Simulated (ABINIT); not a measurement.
# Match the bands to the compounds

LiF and LiCl in one structure type (Fm3̄m), both calculated in ABINIT with the LDA functional. They differ in one element alone, F and Cl, which stand in one column of the periodic table. Each panel has its zero at its own valence-band top.

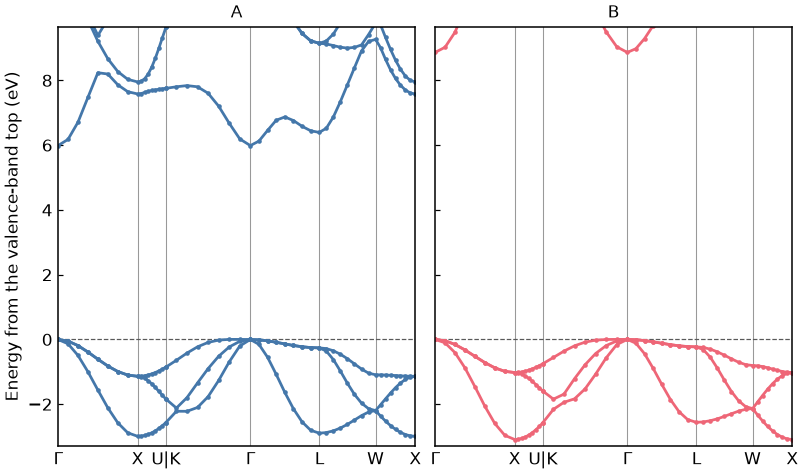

**Which panel shows which compound? The gap falls down the column in these runs.**

A is LiCl and B is LiF.

```
compound  a (Å)  gap on the path (eV)           kind                                     valence top  conduction bottom
     LiF   4.03                  8.86  nearly direct  between Γ and K (about 13 % of the way from Γ)                  Γ
    LiCl   5.13                  5.99  nearly direct  between Γ and K (about 25 % of the way from Γ)                  Γ
```

Both gaps are nearly direct on this path.

Wall times in the study that this comes from, which may hold more runs than are used here (ABINIT, LDA, 2 atoms), on shared hosts:

| run | formula | k-mesh | cutoff | hardware | wall time |
| --- | --- | --- | --- | --- | --- |
| SCF | LiF | 8×8×8 | 36 Ha | 4 MPI ranks of Arm Neoverse V2 | 3.4 s |
| bands | LiF | – | 36 Ha | 4 MPI ranks of Arm Neoverse V2 | 2.9 s |
| SCF | LiCl | 8×8×8 | 33 Ha | 1 thread of Arm Neoverse V1 | 15 s |
| bands | LiCl | – | 33 Ha | 1 thread of Arm Neoverse V1 | 15 s |

Each time is that of one step. Some steps read the files of earlier runs, which need not all be listed here.
